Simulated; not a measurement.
# A hop: V_F in CsCaF₃

An F vacancy in CsCaF₃ (Pm3̄m), in a supercell of 60 atoms. A path for an F atom between two relaxed sites was found by the nudged elastic band method with five images, the highest of which climbs to the saddle (PBEsol). Points are images; the line only guides the eye.

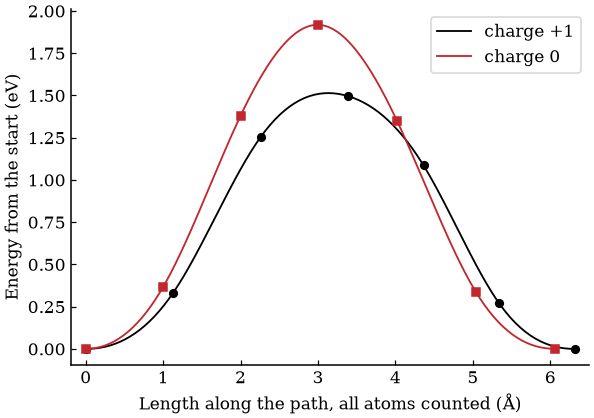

The hop is easiest in charge state +1 and hardest in 0. The barrier in charge state +1 is 1.50 eV, the same both ways to within 0.01 eV. At the highest image the moving F atom is 2.32 Å from its nearest neighbour, a Ca atom, against 2.24 Å at the start. The barrier in charge state 0 is 1.92 eV, the same both ways to within 0.01 eV. With an assumed attempt frequency of 10¹³ per second, that means practically no hops at 400 K in charge state +1. Charged cells stand in a uniform background.

Values given without a source come from calculations.

Measured cost of the runs behind these results (nudged elastic band, Cs12Ca12F35, 59 atoms, k-mesh 1×1×1, cutoff 420 eV), all on 1 × NVIDIA GB200 (shared by up to 2 runs) with 32 threads of Arm Neoverse V2, shared host:

| level | charge | wall time |
| --- | --- | --- |
| PBEsol | +1 | 45 s |
| PBEsol, spin-polarised | 0 | 75 s |
